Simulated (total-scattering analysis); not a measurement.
# Simulated diffraction from glassy 29SiO₂–50Al₂O₃–21Er₂O₃ (mol %)

The sample is glassy 29SiO₂–50Al₂O₃–21Er₂O₃ (mol %) at 300 K, 602 atoms in a periodic box. The method: classical molecular dynamics, Morse and Coulomb pair potential with partial charges (Pedone, Malavasi, Menziani, Cormack and Segre, J. Phys. Chem. B 110, 11780 (2006)). The density is 6.17 g/cm³, the mean pressure 25.0 GPa. All curves are averages over 8.0 ps. How it was made: 602 atoms placed at random at 4.13 g/cm³, melted at 4000 K for 8 ps, cooled at 150 K/ps. So fast a quench leaves no time for crystals.

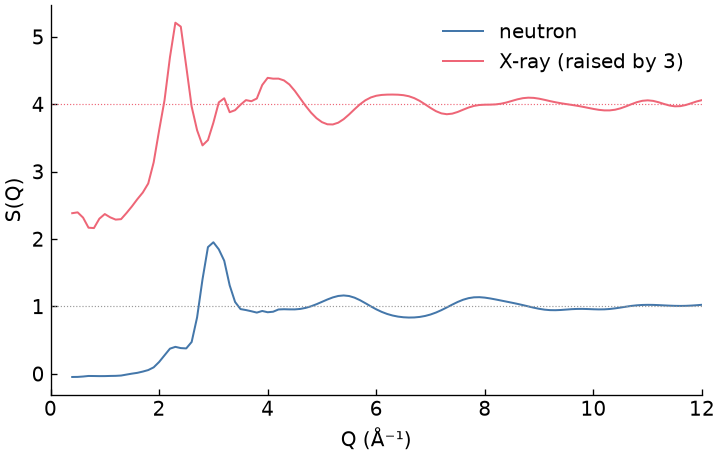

The X-ray curve is highest at Q = 2.34 Å⁻¹ (S ≈ 2.3), the neutron curve at 2.97 Å⁻¹ (S ≈ 2.0). The two differ because they weigh the pairs of atoms differently: Er–Er counts for 18 % with X-rays (at Q = 0, by the numbers of electrons) and 2 % with neutrons, O–O for 10 % and 44 %. The first clear peak of the X-ray curve, at 2.34 Å⁻¹, stands for a repeat length of 2π/Q = 2.69 Å. S(Q) may fall below zero in this (Faber–Ziman) form, because a smooth part from the difference between the atoms, ⟨f²⟩ − ⟨f⟩², is taken off first.

Run time: 77 s on 1 thread of Arm Neoverse V1, shared host (LAMMPS, dynamics of 23931 steps in all, Er58Al136Si39O369, 602 atoms).
